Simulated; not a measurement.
# CH5GaO2Si: a few steps of dynamics

What does CH5GaO2Si do in its first 15 fs with a Langevin thermostat, with the temperature set to 1500 K?

Computed with an electronic-structure code, Gaussian basis. Level: PBE/def2-SVP.

## (1) Structure used throughout

The geometry comes from an earlier relaxation with PBE0-D4 in a triple-zeta def2 set; it is a stationary point, not always the lowest conformer.

SMILES `O[SiH2][CH]1[O][GaH]1`, 10 atoms, charge 0, spin multiplicity 1.

Atoms are counted from 1 here; the program's logs count them from 0.

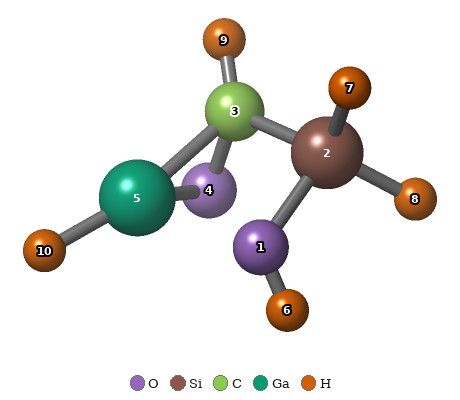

The geometry (oxygen purple, silicon brown, carbon green, gallium teal, hydrogen orange); atoms are numbered from 1 in the order of the file.

## (2) Dynamics

in.yaml reads:

```yaml
crystal:
  periodic: [false, false, false]
  atoms:
    - {symbol: O, position_ang: [-1.014672, 0.929249, 0.148227]}
    - {symbol: Si, position_ang: [-0.060066, -0.063510, 1.200305]}
    - {symbol: C, position_ang: [0.999371, -0.743297, -0.123610]}
    - {symbol: O, position_ang: [0.146067, -1.364643, -1.116129]}
    - {symbol: Ga, position_ang: [0.297031, 0.448928, -1.492992]}
    - {symbol: H, position_ang: [-1.961482, 0.760075, 0.133623]}
    - {symbol: H, position_ang: [0.607818, 0.833670, 2.175571]}
    - {symbol: H, position_ang: [-1.061678, -0.932376, 1.876816]}
    - {symbol: H, position_ang: [2.013349, -1.124788, -0.036406]}
    - {symbol: H, position_ang: [0.034253, 1.256684, -2.765417]}
basis:
  gaussian: {orbitals: def2-SVP}
hamiltonian: {xc: {name: PBE}}
md: {timestep: 0.5 fs, n_steps: 30, ensemble: nvt_langevin, temperature: 1500, initial_velocities: maxwell_boltzmann, friction: 0.01, seed: 412}
```

Launch:

```sh
dft run in.yaml --threads 4 --pin off --events-out ev --progress --plain --max-ram 10444MiB
```

What it wrote:

```text
Functional definition: PBE
  name "PBE"
  cite "Perdew, Burke & Ernzerhof, Phys. Rev. Lett. 77, 3865 (1996) doi:10.1103/PhysRevLett.77.3865"
  parent pbe
  parameter kappa = 0.804
  parameter beta = 0.06672455060314922
  exchange = pbe_x(kappa = kappa, mu = beta*pi^2/3)
  correlation = pbe_c(beta = beta)
1285 factors; their error is unknown
mean field evaluation 1: about -65422.6243 eV, gradient 8.4e1 eV
mean field evaluation 2: about -65274.1708 eV, gradient 2.3e2 eV
mean field evaluation 4: about -65436.1476 eV, gradient 2.2e1 eV
mean field evaluation 8: about -65437.0441 eV, gradient 6.2e-1 eV
mean field evaluation 16: about -65436.9714 eV, gradient 2.0e-3 eV
mean field -65436.97137942 eV, -2404.7643434213 hartree, gradient 5.7e-5 eV, S^2 0.000000; 0 other end points of the search recorded, 0 dependent functions left out
the calculation of the forces begins
reference -65436.97142129 eV, -2404.7643449602 hartree; 36, 36 occupied and 81, 81 virtual orbitals, 1285 factors
md step     0: t =     0.00 fs  T =  1350.0 K  F+E_penalty+E_count = -65436.97137942 eV  E_kin = 1.745010 eV  (29 SCF iters)
these checks for a lower state are left out or cut short: starts, cluster_reference, orbital_swaps, neighbouring_geometries, increment
1285 factors; their error is unknown
mean field -65436.95436956 eV, -2404.7637183206 hartree, gradient 8.7e-6 eV, S^2 0.000000; 0 other end points of the search recorded, 0 dependent functions left out
the calculation of the forces begins
reference -65436.95441137 eV, -2404.7637198571 hartree; 36, 36 occupied and 81, 81 virtual orbitals, 1285 factors
md step     1: t =     0.50 fs  T =  1395.4 K  F+E_penalty+E_count = -65436.95436956 eV  E_kin = 1.803749 eV  (32 SCF iters)
these checks for a lower state are left out or cut short: starts, cluster_reference, orbital_swaps, neighbouring_geometries, increment
1285 factors; their error is unknown
mean field evaluation 32: about -65436.9136 eV, gradient 9.1e-6 eV
mean field -65436.91359733 eV, -2404.7622199688 hartree, gradient 9.1e-6 eV, S^2 0.000000; 0 other end points of the search recorded, 0 dependent functions left out
the calculation of the forces begins
reference -65436.91363908 eV, -2404.7622215030 hartree; 36, 36 occupied and 81, 81 virtual orbitals, 1285 factors
md step     2: t =     1.00 fs  T =  1376.2 K  F+E_penalty+E_count = -65436.91359733 eV  E_kin = 1.778900 eV  (31 SCF iters)
[... from here on, the SCF cycles and remarks between the steps are left out ...]
md step     3: t =     1.50 fs  T =  1274.1 K  F+E_penalty+E_count = -65436.86459228 eV  E_kin = 1.646916 eV  (30 SCF iters)
md step     4: t =     2.00 fs  T =  1255.5 K  F+E_penalty+E_count = -65436.80933666 eV  E_kin = 1.622843 eV  (31 SCF iters)
md step     5: t =     2.50 fs  T =  1270.0 K  F+E_penalty+E_count = -65436.74192695 eV  E_kin = 1.641581 eV  (31 SCF iters)
md step     6: t =     3.00 fs  T =  1306.8 K  F+E_penalty+E_count = -65436.65235923 eV  E_kin = 1.689153 eV  (31 SCF iters)
md step     7: t =     3.50 fs  T =  1308.4 K  F+E_penalty+E_count = -65436.53678237 eV  E_kin = 1.691274 eV  (31 SCF iters)
md step     8: t =     4.00 fs  T =  1171.7 K  F+E_penalty+E_count = -65436.40065364 eV  E_kin = 1.514599 eV  (33 SCF iters)
md step     9: t =     4.50 fs  T =  1112.3 K  F+E_penalty+E_count = -65436.25656216 eV  E_kin = 1.437785 eV  (33 SCF iters)
md step    10: t =     5.00 fs  T =   989.3 K  F+E_penalty+E_count = -65436.12368695 eV  E_kin = 1.278772 eV  (33 SCF iters)
md step    11: t =     5.50 fs  T =   890.0 K  F+E_penalty+E_count = -65436.01799238 eV  E_kin = 1.150397 eV  (33 SCF iters)
md step    12: t =     6.00 fs  T =   839.4 K  F+E_penalty+E_count = -65435.94495391 eV  E_kin = 1.084987 eV  (33 SCF iters)
md step    13: t =     6.50 fs  T =   851.2 K  F+E_penalty+E_count = -65435.90153460 eV  E_kin = 1.100295 eV  (33 SCF iters)
md step    14: t =     7.00 fs  T =   793.0 K  F+E_penalty+E_count = -65435.88077781 eV  E_kin = 1.024978 eV  (33 SCF iters)
md step    15: t =     7.50 fs  T =   781.6 K  F+E_penalty+E_count = -65435.86863719 eV  E_kin = 1.010306 eV  (33 SCF iters)
md step    16: t =     8.00 fs  T =   850.0 K  F+E_penalty+E_count = -65435.85164556 eV  E_kin = 1.098765 eV  (33 SCF iters)
md step    17: t =     8.50 fs  T =   755.5 K  F+E_penalty+E_count = -65435.81790202 eV  E_kin = 0.976579 eV  (33 SCF iters)
md step    18: t =     9.00 fs  T =   775.3 K  F+E_penalty+E_count = -65435.77151205 eV  E_kin = 1.002106 eV  (31 SCF iters)
md step    19: t =     9.50 fs  T =   766.7 K  F+E_penalty+E_count = -65435.71959004 eV  E_kin = 0.991085 eV  (32 SCF iters)
md step    20: t =    10.00 fs  T =   665.2 K  F+E_penalty+E_count = -65435.66713928 eV  E_kin = 0.859807 eV  (32 SCF iters)
md step    21: t =    10.50 fs  T =   661.5 K  F+E_penalty+E_count = -65435.63699942 eV  E_kin = 0.855098 eV  (32 SCF iters)
md step    22: t =    11.00 fs  T =   669.6 K  F+E_penalty+E_count = -65435.65592152 eV  E_kin = 0.865563 eV  (33 SCF iters)
md step    23: t =    11.50 fs  T =   722.6 K  F+E_penalty+E_count = -65435.72491195 eV  E_kin = 0.933983 eV  (33 SCF iters)
md step    24: t =    12.00 fs  T =   813.5 K  F+E_penalty+E_count = -65435.81787589 eV  E_kin = 1.051522 eV  (33 SCF iters)
md step    25: t =    12.50 fs  T =   898.8 K  F+E_penalty+E_count = -65435.88236286 eV  E_kin = 1.161746 eV  (33 SCF iters)
md step    26: t =    13.00 fs  T =   850.3 K  F+E_penalty+E_count = -65435.88747073 eV  E_kin = 1.099060 eV  (33 SCF iters)
md step    27: t =    13.50 fs  T =   800.4 K  F+E_penalty+E_count = -65435.84772501 eV  E_kin = 1.034599 eV  (33 SCF iters)
md step    28: t =    14.00 fs  T =   842.2 K  F+E_penalty+E_count = -65435.79148863 eV  E_kin = 1.088583 eV  (33 SCF iters)
md step    29: t =    14.50 fs  T =   747.4 K  F+E_penalty+E_count = -65435.74562763 eV  E_kin = 0.966132 eV  (33 SCF iters)
these checks for a lower state are left out or cut short: starts, cluster_reference, orbital_swaps, neighbouring_geometries, increment
1285 factors; their error is unknown
mean field -65435.73757780 eV, -2404.7190020482 hartree, gradient 1.5e-5 eV, S^2 0.000000; 0 other end points of the search recorded, 0 dependent functions left out
the calculation of the forces begins
reference -65435.73761961 eV, -2404.7190035848 hartree; 36, 36 occupied and 81, 81 virtual orbitals, 1285 factors
1285 factors; their error is unknown
mean field evaluation 256: about -65422.4604 eV, gradient 7.9e1 eV
mean field -65435.73757780 eV, -2404.7190020482 hartree, gradient 1.5e-5 eV, S^2 0.000000; 1 other end points of the search recorded, 0 dependent functions left out
the calculation of the forces begins
reference -65435.73761961 eV, -2404.7190035848 hartree; 36, 36 occupied and 81, 81 virtual orbitals, 1285 factors
md step    30: t =    15.00 fs  T =   738.1 K  F+E_penalty+E_count = -65435.73757780 eV  E_kin = 0.954089 eV  (31 SCF iters)
Total energy: -65435.73761961 eV, -2404.7190035848 hartree
Atom 0 at    -1.010093     0.869604     0.115936 Å, force    -3.590193     0.828423     0.797985 eV/Å
Atom 1 at    -0.055792    -0.007531     1.325138 Å, force    -0.714680     0.766205    -0.699703 eV/Å
Atom 2 at     0.921756    -0.658880    -0.135582 Å, force     2.968632    -3.688870     1.259928 eV/Å
Atom 3 at     0.219685    -1.509473    -1.108464 Å, force     0.722821     2.087279     1.171201 eV/Å
Atom 4 at     0.280947     0.442097    -1.533159 Å, force    -0.350333    -0.712052     0.417330 eV/Å
Atom 5 at    -2.010903     0.919883     0.491823 Å, force     2.651123     0.024591    -1.592351 eV/Å
Atom 6 at     0.524624     1.108488     2.120374 Å, force     0.586216    -0.020414     0.313464 eV/Å
Atom 7 at    -1.295765    -0.420395     2.086999 Å, force     0.220444    -0.663978     0.200338 eV/Å
Atom 8 at     2.059860    -1.026635     0.147353 Å, force    -2.197521     0.788182    -0.831836 eV/Å
Atom 9 at     0.603087     0.588999    -2.981620 Å, force    -0.296509     0.590633    -1.036356 eV/Å
Dipole moment:    -0.277049     0.532677     0.210505 e Å
```

It took 13 s on 4 threads of AMD EPYC 9R05, shared host.

## (3) Frames and traces

Every 2 steps, with energies from the start:

| time (fs) | T (K) | potential (meV) | C3–H9 (Å) |
| --- | --- | --- | --- |
| 0.0 | 1350 | 0.0 | 1.087 |
| 1.0 | 1376 | 57.8 | 1.120 |
| 2.0 | 1255 | 162.0 | 1.153 |
| 3.0 | 1307 | 319.0 | 1.180 |
| 4.0 | 1172 | 570.7 | 1.190 |
| 5.0 | 989 | 847.7 | 1.185 |
| 6.0 | 839 | 1026.4 | 1.161 |
| 7.0 | 793 | 1090.6 | 1.123 |
| 8.0 | 850 | 1119.7 | 1.078 |
| 9.0 | 775 | 1199.9 | 1.040 |
| 10.0 | 665 | 1304.2 | 1.036 |
| 11.0 | 670 | 1315.5 | 1.063 |
| 12.0 | 813 | 1153.5 | 1.114 |
| 13.0 | 850 | 1083.9 | 1.174 |
| 14.0 | 842 | 1179.9 | 1.214 |
| 15.0 | 738 | 1233.8 | 1.229 |

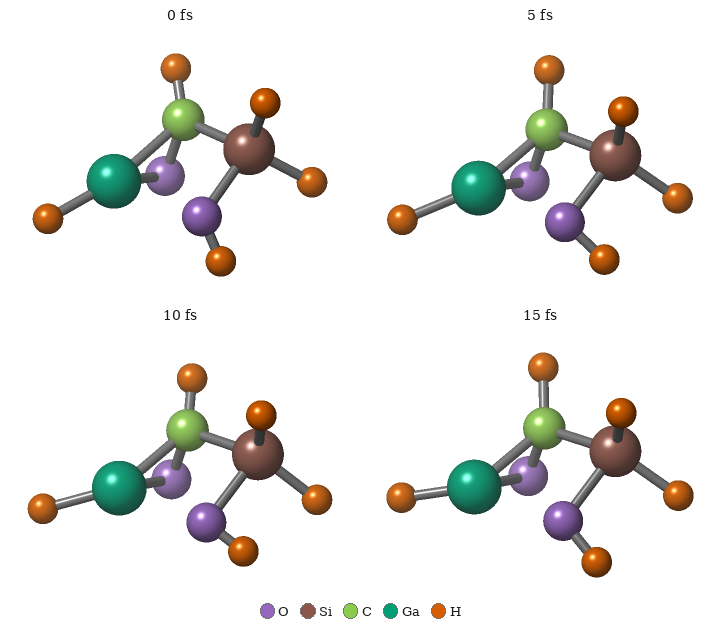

Four frames; sticks are those of the first frame.

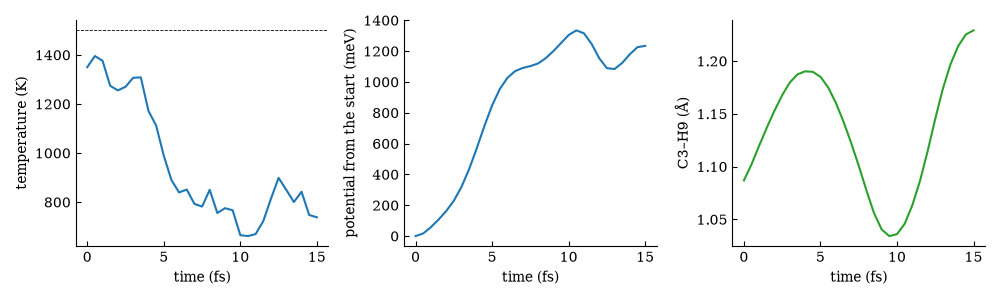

Temperature (the set value dashed), potential energy and the bond that swings most.

Positions (Å) and forces (eV/Å) at 15.0 fs:

```xyz
10

O    -1.010    0.870    0.116   -3.590    0.828    0.798
Si   -0.056   -0.008    1.325   -0.715    0.766   -0.700
C     0.922   -0.659   -0.136    2.969   -3.689    1.260
O     0.220   -1.509   -1.108    0.723    2.087    1.171
Ga    0.281    0.442   -1.533   -0.350   -0.712    0.417
H    -2.011    0.920    0.492    2.651    0.025   -1.592
H     0.525    1.108    2.120    0.586   -0.020    0.313
H    -1.296   -0.420    2.087    0.220   -0.664    0.200
H     2.060   -1.027    0.147   -2.198    0.788   -0.832
H     0.603    0.589   -2.982   -0.297    0.591   -1.036
```

## (4) Results

| quantity | value |
| --- | --- |
| length | 30 steps of 0.5 fs |
| temperature, first and last frame | 1350, 738 K |
| temperature, second half | mean 771 K, from 662 to 899 K |
| swing of the potential | 1334 meV |
| range of C3–H9 | 1.034 to 1.229 Å |

In words: From 1350 K at the start the temperature swings between 662 and 1395 K: with 10 atoms it has no steady value yet; energy flows between kinetic and potential parts, and any thermostat adds or takes heat. C3–H9 swings most, by 0.19 Å; no bond breaks. A run of 15 fs gives no averages.
